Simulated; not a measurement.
# Charge state −2 of O_i (8-fold void) in Al2O3 (R-3c)

How does the lattice of Al2O3 (R-3c) respond to O_i (8-fold void) at charge −2, and which states lie at the filling edge? The model is a cell of 80 host atoms with 1 O put in.

Method: plane-wave PAW DFT, LDA; relaxation and single points of a defect supercell at fixed charge in a uniform background.

## Step 1: The starting structure

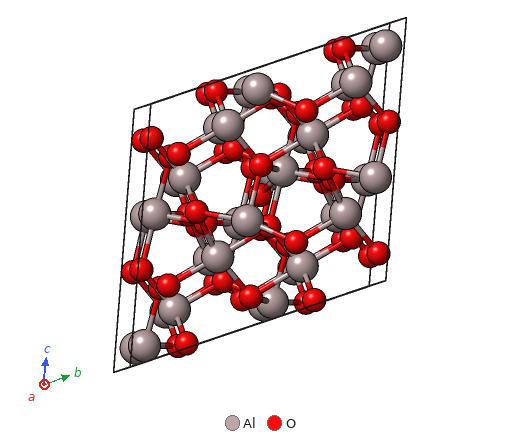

Start, viewed slightly off an axis; aluminium light grey, oxygen red. Bonds to atoms that aren't drawn are left out.

The cell holds 81 atoms: 32 Al and 49 O. Cell: a = 10.183 Å, b = 10.183 Å, c = 10.183 Å, α = 55.3°, β = 55.3°, γ = 55.3°. It derives from Al2O3 (space group R-3c). Nearest the centre at fractional (0.495, 0.496, 0.009): O81 at 0.00 Å, Al63 at 1.91 Å, Al12 at 1.91 Å, O47 at 1.91 Å, O10 at 1.91 Å, O59 at 1.97 Å, O28 at 1.97 Å, O75 at 2.02 Å. The cell carries charge −2.

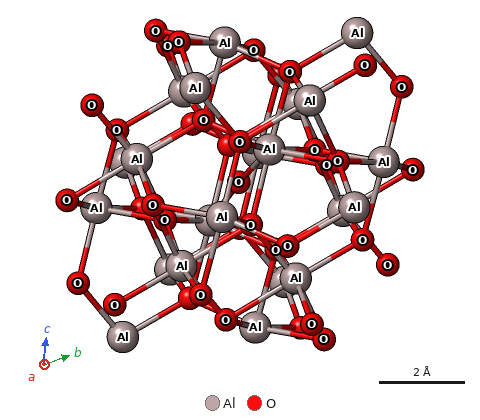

The atoms within 5 Å of the centre.

As a file:

```xyz
81
Lattice="4.7292 2.7304 8.5945 -4.7292 2.7304 8.5945 0.0000 -5.4609 8.5945" Properties=species:S:1:pos:R:3 pbc="T T T"
Al    0.0000    0.0000    8.3536
Al    0.0000    0.0000   10.9842
Al    0.0000    0.0000    1.9077
Al    0.0000    0.0000    4.5382
O     0.9181   -1.3652    5.3716
O     1.6414    0.1125    7.5202
O    -1.6414   -0.1125    5.3716
O     0.7232    1.4777    5.3716
O    -0.7232   -1.4777    7.5202
O    -0.9181    1.3652    7.5202
Al    0.0000   -2.7304   12.6508
Al    0.0000   -2.7304   15.2814
Al    0.0000   -2.7304    6.2049
Al    0.0000   -2.7304    8.8355
O     0.9181   -4.0956    9.6689
O     1.6414   -2.6179   11.8175
O    -1.6414   -2.8430    9.6689
O     0.7232   -1.2527    9.6689
O    -0.7232   -4.2082   11.8175
O    -0.9181   -1.3652   11.8175
Al   -2.3646    1.3652   12.6508
Al   -2.3646    1.3652   15.2814
Al   -2.3646    1.3652    6.2049
Al   -2.3646    1.3652    8.8355
O    -1.4465    0.0000    9.6689
O    -0.7232    1.4777   11.8175
O    -4.0060    1.2527    9.6689
O    -1.6414    2.8430    9.6689
O    -3.0879   -0.1125   11.8175
O    -3.2828    2.7304   11.8175
Al   -2.3646   -1.3652   16.9481
Al   -2.3646   -1.3652   19.5787
Al   -2.3646   -1.3652   10.5022
Al   -2.3646   -1.3652   13.1328
O    -1.4465   -2.7304   13.9661
O    -0.7232   -1.2527   16.1148
O    -4.0060   -1.4777   13.9661
O    -1.6414    0.1125   13.9661
O    -3.0879   -2.8430   16.1148
O    -3.2828    0.0000   16.1148
Al    2.3646    1.3652   12.6508
Al    2.3646    1.3652   15.2814
Al    2.3646    1.3652    6.2049
Al    2.3646    1.3652    8.8355
O     3.2828    0.0000    9.6689
O     4.0060    1.4777   11.8175
O     0.7232    1.2527    9.6689
O     3.0879    2.8430    9.6689
O     1.6414   -0.1125   11.8175
O     1.4465    2.7304   11.8175
Al    2.3646   -1.3652   16.9481
Al    2.3646   -1.3652   19.5787
Al    2.3646   -1.3652   10.5022
Al    2.3646   -1.3652   13.1328
O     3.2828   -2.7304   13.9661
O     4.0060   -1.2527   16.1148
O     0.7232   -1.4777   13.9661
O     3.0879    0.1125   13.9661
O     1.6414   -2.8430   16.1148
O     1.4465    0.0000   16.1148
Al    0.0000    2.7304   16.9481
Al    0.0000    2.7304   19.5787
Al    0.0000    2.7304   10.5022
Al    0.0000    2.7304   13.1328
O     0.9181    1.3652   13.9661
O     1.6414    2.8430   16.1148
O    -1.6414    2.6179   13.9661
O     0.7232    4.2082   13.9661
O    -0.7232    1.2527   16.1148
O    -0.9181    4.0956   16.1148
Al    0.0000    0.0000   21.2454
Al    0.0000    0.0000   23.8760
Al    0.0000    0.0000   14.7995
Al    0.0000    0.0000   17.4301
O     0.9181   -1.3652   18.2634
O     1.6414    0.1125   20.4120
O    -1.6414   -0.1125   18.2634
O     0.7232    1.4777   18.2634
O    -0.7232   -1.4777   20.4120
O    -0.9181    1.3652   20.4120
O    -0.0051    2.6548    8.5946
```

The host's dielectric constants go in as inputs: (3.25, 3.25, 3.21) for the electrons alone, (9.37, 9.37, 11.31) with the ions, computed on the host (DFPT, LDA).

The cell's shortest repeat is 9.5 Å.

## Step 2: Relaxing the atoms, LDA

Each atom starts 0.03 Å or so off its site in a random direction. Forces are taken at one point at (¼, ¼, ¼). The cell holds 2 electrons more than the neutral one, with a uniform background that keeps it neutral on the whole.

A first try with fixed occupations did not converge (80 cycles in all, 37 s). This run has a Fermi–Dirac width of 0.01 eV.

The input, qm2.relax_smeared/input.yaml:

```yaml
crystal:
  lattice:
    - [2.36462082, 1.36521447, 4.29727071]
    - [-2.36462082, 1.36521447, 4.29727071]
    - [0.0, -2.73042893, 4.29727071]
  atoms:
    - { symbol: Al, position: [0.6479746, 0.6479746, 0.6479746] }
    - { symbol: Al, position: [0.8520254, 0.8520254, 0.8520254] }
    - { symbol: Al, position: [0.1479746, 0.1479746, 0.1479746] }
    - { symbol: Al, position: [0.3520254, 0.3520254, 0.3520254] }
    - { symbol: O, position: [0.44414136, 0.05585864, 0.75] }
    - { symbol: O, position: [0.94414136, 0.25, 0.55585864] }
    - { symbol: O, position: [0.05585864, 0.75, 0.44414136] }
    - { symbol: O, position: [0.75, 0.44414136, 0.05585864] }
    - { symbol: O, position: [0.25, 0.55585864, 0.94414136] }
    - { symbol: O, position: [0.55585864, 0.94414136, 0.25] }
  supercell: [2, 2, 2]
  defects:
    - { interstitial: { symbol: O, position: [0.494839, 0.495925, 0.009237] } }
total_charge: -2
basis:
  ecutwfc: 420
  xc_grid: 2
hamiltonian:
  xc: lda
kpoints:
  mp_grid: { grid: [1, 1, 1], shift: [0.25, 0.25, 0.25] }
scf:
  occupations: { method: fermi_dirac, width: 0.01 }
  max_iter: 80
output:
  forces: true
  charged_corrections: { epsilon: [3.25, 3.25, 3.21], static_epsilon: [9.37, 9.37, 11.31] }
relax:
  f_tol: 0.02
  max_steps: 80
  random_displacement: { amplitude: 0.03, seed: 3643 }
checkpoint:
  write: "../qm2.relax_smeared.run"
  compress: false
  write_wavefunctions: true
  write_every: 100000
```

The run is started by

```
dft run input.yaml --threads 4 --pin off --max-ram 6594MiB --backend cpu --events-out ev --progress --plain --runs-dir out
```

Numbers of over 12 decimals in the logs are rounded to 6 here.

Output:

```text
[... repeated set-up lines and file paths are left out, and long positions are rounded to six places ...]
Engine: dft, aarch64-unknown-linux-gnu
Pseudopotentials: kind: paw
Pseudopotential: Al, paw, valence charge 3, recommended cutoff 420 eV (normal), Al.paw
Pseudopotential: O, paw, valence charge 6, recommended cutoff 420 eV (normal), O.paw
Functional definition: SPW92
  exchange = slater_x
  correlation = pw_c
Crystal: 81 atoms, lattice volume = 665.881 Å³
Basis set: ecut = 420 eV, 12965 PW (Γ), exchange–correlation on 144×144×144 points (8 copies of the dense FFT grid, shifted against one another)
Bands: 277, of which v1, the nominal top of the filled ones, is band 196 counted from 1 (195 counted from 0)
Symmetry: 1 space group operations
k-points: 1
Non-local potential: Al, projectors of the file, l = 0: 2, l = 1: 2, l = 2: 1
Non-local potential: O, projectors of the file, l = 0: 2, l = 1: 2, l = 2: 1
PAW form: soft (Blöchl's): semilocal exchange-correlation on the pseudo side does not see the compensation charge
PAW frozen core: Al, regenerated for the run's functional, and the local potential with it (the file was generated under x = pbe(κ = 0.804, μ = 0.219515), c = pbe(β = 0.066725))
PAW frozen core: O, regenerated for the run's functional, and the local potential with it (the file was generated under x = pbe(κ = 0.804, μ = 0.219515), c = pbe(β = 0.066725))
PAW one-centre angular grid: Al, 110 points (default); XC on 64 Gauss nodes
PAW one-centre angular grid: O, 110 points (default); XC on 64 Gauss nodes
Initial density: superposition of atomic densities (neutral atoms scaled as one to the charged cell's electrons: chi_scale 0, normalization atom), corrected by the library's trained network
Initial wavefunctions: pseudopotential atomic-orbital guess
Functional: x = slater, c = lda
SCF iter   1: F=—  HF=-43720.266021 eV  |F-HF|=—  |Δ(HF+E_count)|=         —  Δρ=4.20e-2  dr2=1.57e1  ethr=1.77e-3  ⟨swp⟩=8.0  Hψ=1454  notcnv=0  defer=29
preconditioner: auto → Resta (q_TF=auto, 2.498 Å⁻¹)  ε∞=3.7  [insulator: Δε(μ)=2.760 eV  Ē_g=17.319 eV  σ=0.010 eV  W_gap=1.00  n_scr=174 (ndim 8)  ℏωp=28.5 eV  f_vac=0.000  D(μ)=0.00/eV (n_scr^D=0)  ε∞_Penn≈3.7]
SCF iter   2: F=—  HF=-43717.508616 eV  |F-HF|=—  |Δ(HF+E_count)|=    2.76e0  Δρ=5.17e-2  dr2=1.98e1  ethr=1.77e-3  ⟨swp⟩=4.0  Hψ=478  notcnv=0  defer=75
SCF iter   3: F=—  HF=-43716.955239 eV  |F-HF|=—  |Δ(HF+E_count)|=   5.53e-1  Δρ=1.91e-2  dr2=4.71e0  ethr=1.77e-3  ⟨swp⟩=2.0  Hψ=469  notcnv=0  defer=75
SCF iter   4: F=—  HF=-43716.286990 eV  |F-HF|=—  |Δ(HF+E_count)|=   6.68e-1  Δρ=1.30e-2  dr2=2.25e0  ethr=1.20e-3  ⟨swp⟩=2.0  Hψ=322  notcnv=0  defer=75
SCF iter   5: F=—  HF=-43716.789357 eV  |F-HF|=—  |Δ(HF+E_count)|=   5.02e-1  Δρ=4.04e-2  dr2=1.59e1  ethr=5.74e-4  ⟨swp⟩=3.0  Hψ=474  notcnv=0  defer=75  recentre
SCF iter   6: F=—  HF=-43716.006990 eV  |F-HF|=—  |Δ(HF+E_count)|=   7.82e-1  Δρ=1.10e-2  dr2=1.18e0  ethr=5.74e-4  ⟨swp⟩=2.0  Hψ=467  notcnv=0  defer=75
SCF iter   7: F=—  HF=-43716.003584 eV  |F-HF|=—  |Δ(HF+E_count)|=   3.41e-3  Δρ=3.08e-2  dr2=9.49e0  ethr=3.01e-4  ⟨swp⟩=2.0  Hψ=206  notcnv=0  defer=75  recentre
SCF iter   8: F=—  HF=-43716.053927 eV  |F-HF|=—  |Δ(HF+E_count)|=   5.03e-2  Δρ=3.43e-2  dr2=1.16e1  ethr=3.01e-4  ⟨swp⟩=1.0  Hψ=319  notcnv=0  defer=75
SCF iter   9: F=—  HF=-43716.033525 eV  |F-HF|=—  |Δ(HF+E_count)|=   2.04e-2  Δρ=1.14e-2  dr2=1.47e0  ethr=3.01e-4  ⟨swp⟩=2.0  Hψ=205  notcnv=0  defer=75
SCF iter  10: F=—  HF=-43715.959384 eV  |F-HF|=—  |Δ(HF+E_count)|=   7.41e-2  Δρ=1.59e-2  dr2=2.38e0  ethr=3.01e-4  ⟨swp⟩=2.0  Hψ=320  notcnv=0  defer=75
SCF iter  11: F=—  HF=-43715.951320 eV  |F-HF|=—  |Δ(HF+E_count)|=   8.06e-3  Δρ=7.30e-3  dr2=2.07e-1  ethr=3.01e-4  ⟨swp⟩=1.0  Hψ=202  notcnv=0  defer=75
SCF iter  12: F=—  HF=-43716.007745 eV  |F-HF|=—  |Δ(HF+E_count)|=   5.64e-2  Δρ=3.12e-2  dr2=1.04e1  ethr=5.28e-5  ⟨swp⟩=2.0  Hψ=204  notcnv=0  defer=75  recentre
SCF iter  13: F=—  HF=-43715.951531 eV  |F-HF|=—  |Δ(HF+E_count)|=   5.62e-2  Δρ=6.28e-3  dr2=3.36e-1  ethr=5.28e-5  ⟨swp⟩=2.0  Hψ=205  notcnv=0  defer=75
SCF iter  14: F=—  HF=-43715.949658 eV  |F-HF|=—  |Δ(HF+E_count)|=   1.87e-3  Δρ=6.58e-3  dr2=4.83e-1  ethr=5.28e-5  ⟨swp⟩=1.0  Hψ=202  notcnv=0  defer=75
SCF iter  15: F=—  HF=-43715.947630 eV  |F-HF|=—  |Δ(HF+E_count)|=   2.03e-3  Δρ=2.53e-3  dr2=5.49e-2  ethr=5.28e-5  ⟨swp⟩=1.0  Hψ=319  notcnv=0  defer=75
SCF iter  16: F=—  HF=-43715.947204 eV  |F-HF|=—  |Δ(HF+E_count)|=   4.26e-4  Δρ=8.46e-4  dr2=3.83e-3  ethr=1.40e-5  ⟨swp⟩=1.0  Hψ=202  notcnv=0  defer=75
SCF iter  17: F=—  HF=-43715.947927 eV  |F-HF|=—  |Δ(HF+E_count)|=   7.23e-4  Δρ=2.01e-3  dr2=4.30e-2  ethr=9.77e-7  ⟨swp⟩=1.0  Hψ=202  notcnv=0  defer=75
SCF iter  18: F=—  HF=-43715.947725 eV  |F-HF|=—  |Δ(HF+E_count)|=   2.02e-4  Δρ=1.17e-3  dr2=1.61e-2  ethr=9.77e-7  ⟨swp⟩=1.0  Hψ=202  notcnv=0  defer=75
SCF iter  19: F=—  HF=-43715.947633 eV  |F-HF|=—  |Δ(HF+E_count)|=   9.18e-5  Δρ=3.77e-4  dr2=1.66e-3  ethr=9.77e-7  ⟨swp⟩=1.0  Hψ=202  notcnv=0  defer=75
SCF iter  20: F=—  HF=-43715.947624 eV  |F-HF|=—  |Δ(HF+E_count)|=   9.41e-6  Δρ=2.24e-4  dr2=2.40e-4  ethr=4.23e-7  ⟨swp⟩=1.0  Hψ=202  notcnv=0  defer=75
SCF iter  21: F=—  HF=-43715.947619 eV  |F-HF|=—  |Δ(HF+E_count)|=   4.67e-6  Δρ=2.40e-4  dr2=6.69e-4  ethr=6.12e-8  ⟨swp⟩=1.0  Hψ=202  notcnv=0  defer=75  recentre
SCF iter  22: F=—  HF=-43715.947615 eV  |F-HF|=—  |Δ(HF+E_count)|=   4.12e-6  Δρ=3.13e-5  dr2=1.07e-5  ethr=6.12e-8  ⟨swp⟩=1.0  Hψ=202  notcnv=0  defer=75
SCF iter  23: F=—  HF=-43715.947614 eV  |F-HF|=—  |Δ(HF+E_count)|=   4.51e-7  Δρ=4.81e-5  dr2=2.73e-5  ethr=2.55e-9  ⟨swp⟩=3.0  Hψ=486  notcnv=0
SCF iter  24: F=-43715.947613 eV  HF=-43715.947614 eV  |F-HF|=1.53e-6  |Δ(HF+E_count)|=   4.11e-7  Δρ=1.53e-5  dr2=1.69e-6  ethr=2.55e-9  ⟨swp⟩=2.0  Hψ=631  notcnv=0
SCF 1 converged in 24 iterations: F = -43715.947613 eV  dr2 = 1.69e-6
  greatest PAW one-centre occupation: 0.893 electrons in one spin orbital (limit 2), on the O atom at site 80 (counted from 0), in its partial waves of l = 0
relax step   1: F+E_penalty+E_count = -43715.94761254 eV  Δ(F+E_penalty+E_count) = +0.000e0 eV  max|allowed force component| = 6.006e0 eV/Å  Δτ_max = 0.0000 Å  (24 SCF iters, dr2 threshold 1.00e-5 eV, accepted)
[... the SCF cycles and remarks between the steps are left out from here to the last step ...]
relax step   2: F+E_penalty+E_count = -43722.32263359 eV  Δ(F+E_penalty+E_count) = -6.375e0 eV  max|allowed force component| = 4.831e0 eV/Å  Δτ_max = 0.1780 Å  (6 SCF iters, dr2 threshold 1.00e-4 eV, accepted)
relax step   3: F+E_penalty+E_count = -43725.14779829 eV  Δ(F+E_penalty+E_count) = -2.825e0 eV  max|allowed force component| = 1.538e0 eV/Å  Δτ_max = 0.2000 Å  (7 SCF iters, dr2 threshold 1.00e-4 eV, accepted)
relax step   4: F+E_penalty+E_count = -43725.57215711 eV  Δ(F+E_penalty+E_count) = -4.244e-1 eV  max|allowed force component| = 5.017e-1 eV/Å  Δτ_max = 0.2000 Å  (6 SCF iters, dr2 threshold 1.00e-4 eV, accepted)
relax step   5: F+E_penalty+E_count = -43725.82441762 eV  Δ(F+E_penalty+E_count) = -2.523e-1 eV  max|allowed force component| = 2.682e-1 eV/Å  Δτ_max = 0.2000 Å  (6 SCF iters, dr2 threshold 2.55e-5 eV, accepted)
relax step   6: F+E_penalty+E_count = -43725.96395746 eV  Δ(F+E_penalty+E_count) = -1.395e-1 eV  max|allowed force component| = 2.665e-1 eV/Å  Δτ_max = 0.2000 Å  (6 SCF iters, dr2 threshold 7.65e-6 eV, accepted)
relax step   7: F+E_penalty+E_count = -43726.07319988 eV  Δ(F+E_penalty+E_count) = -1.092e-1 eV  max|allowed force component| = 3.577e-1 eV/Å  Δτ_max = 0.2000 Å  (6 SCF iters, dr2 threshold 2.03e-5 eV, accepted)
relax step   8: F+E_penalty+E_count = -43726.22280836 eV  Δ(F+E_penalty+E_count) = -1.496e-1 eV  max|allowed force component| = 3.270e-1 eV/Å  Δτ_max = 0.2000 Å  (5 SCF iters, dr2 threshold 1.00e-4 eV, accepted)
relax step   9: F+E_penalty+E_count = -43726.35536037 eV  Δ(F+E_penalty+E_count) = -1.326e-1 eV  max|allowed force component| = 1.796e-1 eV/Å  Δτ_max = 0.2000 Å  (5 SCF iters, dr2 threshold 8.94e-5 eV, accepted)
relax step  10: F+E_penalty+E_count = -43726.36536539 eV  Δ(F+E_penalty+E_count) = -1.001e-2 eV  max|allowed force component| = 1.687e-2 eV/Å  Δτ_max = 0.0567 Å  (5 SCF iters, dr2 threshold 9.72e-6 eV, accepted)
iter 1 solved again at ethr=4.06e-10 eV; its pass at ethr=3.10e-3 eV (dr2=1.59e-6 eV) is discarded
SCF iter   1: F=—  HF=-43726.365367 eV  |F-HF|=—  |Δ(HF+E_count)|=         —  Δρ=1.88e-5  dr2=1.59e-6  ethr=4.06e-10  ⟨swp⟩=1.0  Hψ=770  notcnv=0  defer=73
SCF iter   2: F=—  HF=-43726.365366 eV  |F-HF|=—  |Δ(HF+E_count)|=   3.99e-7  Δρ=5.21e-6  dr2=1.77e-7  ethr=4.06e-10  ⟨swp⟩=2.0  Hψ=384  notcnv=0  defer=73
SCF iter   3: F=-43726.365366 eV  HF=-43726.365366 eV  |F-HF|=2.75e-8  |Δ(HF+E_count)|=   3.07e-8  Δρ=2.94e-6  dr2=6.34e-8  ethr=2.55e-11  ⟨swp⟩=4.0  Hψ=663  notcnv=0
SCF 11 converged in 3 iterations: F = -43726.365366 eV  dr2 = 6.34e-8
relax step  11: F+E_penalty+E_count = -43726.36536618 eV  Δ(F+E_penalty+E_count) = -7.916e-7 eV  max|allowed force component| = 1.688e-2 eV/Å  Δτ_max = 0.0000 Å  (3 SCF iters, accepted)
NSCF: frozen V_eff on 1 k-points
the band table was solved once a step of the walk had ended and its energy, with any forces and stress, was formed, with the checks that follow a solve (1308 applications of the Hamiltonian). They found nothing against the state; [...]
SCF converged after 3 iterations
Free energy (F): -43726.365366 eV
Harris-Foulkes:  -43726.365366 eV  (|F-HF|=2.75e-8)
Internal energy: -43726.365366 eV  (E = F + TS)
E sigma→0 (E₀):  -43726.365366 eV
Fermi energy:    11.864495 eV
--- Per-component energies (eV) ---
  E_band       = 597.708448
  E_kinetic    = 9674.721308
  E_local      = -15884.518312  (includes V_loc(G=0)·N_el)
  E_nonlocal   = 2774.961520
  E_hartree    = 5845.295102
  E_xc         = -4939.559720
  E_vxc        = -5673.383485  (∫ρ·V_xc dr)
  E_paw        = -21443.052039  (= ΣΔE_a)
  E_vpaw       = -1984.790715  (= ΣTr[D̂ρ^β])
  E_aug_tail   = 0.127033  (compensation charges beyond the density's cutoff)
  E_ewald      = -19760.872340
  E_core_change = 6.532082  (= ΣΔE_core)
  E_smearing   = -0.000000  (= −TS)
  E_closure    = -0.000000  (closes the sum)
  E_deformation_potential = -38.524989  (in the stress; not in F)
  Σ components = -43726.365366   (vs F -43726.365366, Δ=0.00e0)
--- Forces (eV/Å), atoms counted from 1 ---
  atom   1  Al    -0.00524575    -0.00157703    -0.00888906
  atom   2  Al    -0.00303524     0.00396129     0.00356680
  [... 7 atoms left out ...]
  atom  10  O     -0.00660118     0.00534051     0.00402546
  [... 1 atom left out ...]
  atom  12  Al     0.01018352    -0.00767368    -0.00173644
  [... 15 atoms left out ...]
  atom  28  O      0.00511221    -0.00707012    -0.00560668
  [... 7 atoms left out ...]
  atom  36  O     -0.00025510     0.00305878    -0.00437032
  [... 10 atoms left out ...]
  atom  47  O      0.00468504    -0.00111929     0.00156522
  [... 11 atoms left out ...]
  atom  59  O      0.00317687     0.00149851     0.00134271
  [... 3 atoms left out ...]
  atom  63  Al     0.00208166     0.00780822     0.01687537
  [... 11 atoms left out ...]
  atom  75  O     -0.00019107     0.00118088    -0.00139246
  [... 5 atoms left out ...]
  atom  81  O     -0.01076693     0.00660552    -0.00441803
  max |Σ_I F_I| component: 1.91e-5 eV/Å
--- Charged-cell corrections in eV (Makov–Payne, q = -2.000 e, ε = [9.370, 9.370, 11.310]) ---
  F (periodic)     = -43726.365366  (uncorrected; the corrections below are reported, never added to it)
  E_corr1          = +0.954770  (monopole, q²α_M/2ε̄L, of the cell on which ε is isotropic)
  F Makov-Payne    = -43725.410596  (F + E_corr1; no measured alignment; for a localised charge, not one spread in a band: unchecked)
  no potential alignment in this run, which stands beside a crystal: run the host's input off dft write-host-input, and read the two finished runs by dft place-levels (neither reads a slab, a wire or a sheet, whose cell leaves a vacuum)
--- Band table (eV) ---
  k-point 0: bands = ["-11.3654", "-10.8163", "-10.3639", "-10.3503", [... 269 left out ...] "21.0515", "21.0679", "21.1253", "21.1728"]
--- Relaxed structure (11 steps of the walk, 11 accepted, 0 SCFs on fresh bases) ---
  F+E_penalty+E_count = -43726.36536618 eV   max|allowed force component| = 1.688e-2 eV/Å
  atoms:
    - { symbol: Al, position: [0.321334, 0.330748, 0.303656] }
    - { symbol: Al, position: [0.427235, 0.422068, 0.425872] }
    [... 7 atoms left out ...]
    - { symbol: O, position: [0.244584, 0.371203, 0.152365] }
    [... 1 atom left out ...]
    - { symbol: Al, position: [0.422304, 0.432049, 0.943104] }
    [... 15 atoms left out ...]
    - { symbol: O, position: [0.370890, 0.760997, 0.017268] }
    [... 7 atoms left out ...]
    - { symbol: O, position: [0.473134, 0.632234, 0.771060] }
    [... 10 atoms left out ...]
    - { symbol: O, position: [0.558049, 0.351005, 0.240773] }
    [... 11 atoms left out ...]
    - { symbol: O, position: [0.631985, 0.272304, 0.971528] }
    [... 3 atoms left out ...]
    - { symbol: Al, position: [0.550946, 0.564385, 0.076068] }
    [... 11 atoms left out ...]
    - { symbol: O, position: [0.718853, 0.529706, 0.873970] }
    [... 5 atoms left out ...]
    - { symbol: O, position: [0.382074, 0.508503, 0.094473] }
```

It took 86 s on 4 threads of Arm Neoverse V2, shared host; peak memory 1.3 GiB; 5.3 min of CPU time.

(Continued in part 2 of 2.)

[Logs are printed without paths, hosts, clocks, repeated set-up lines and the standing remarks that a program may print on its own settings, such as how far it seeks lower states.]

[Hosts, paths, dates, database ids (printed as entryN), source tags and the programs' standing remarks are cut or masked in the printed files.]

[A defect's name tells the site on which it was built; relaxed atoms can leave that site.]

[For some hosts the program warned that the k-mesh of the response run may be too coarse for force constants and the static dielectric constant; such warnings are not shown here.]
